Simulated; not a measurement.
# Surface and inner layers of TiAl(110)

A free-standing slab of TiAl with (110) faces, 12 atoms in the cell. A PBEsol calculation by the program (a plane-wave cutoff of 420 eV and 12 × 8 × 1 k-points). Curves are smoothed (Gaussian, σ = 0.15 eV).

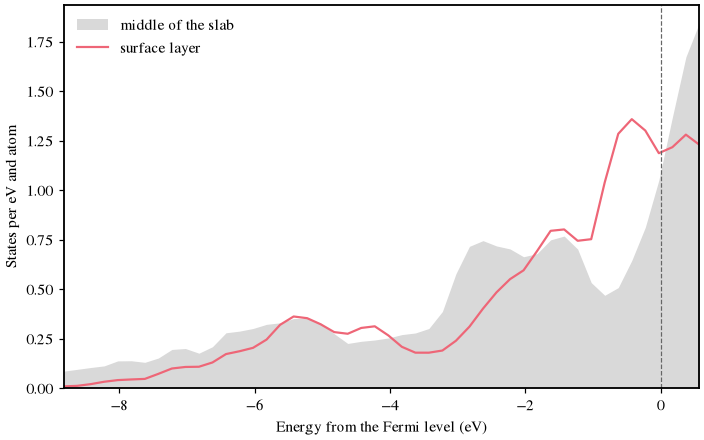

At the Fermi level a surface atom has 1.2 states per eV, an atom in the middle 1.1. Within 1 eV below zero the surface layer's states are mostly Ti 3d (67 %) with Al 3p (27 %), those in the middle mainly Ti 3d (85 %).

So thin a slab has no true bulk in its middle.

Cost of the run (SCF, states at listed k-points, fields at the nuclei and DOS, PBEsol, TiAl, 12 atoms, k-mesh 12×8×1, cutoff 420 eV): 21 s of wall time on 4 threads of Arm Neoverse V2, shared host.
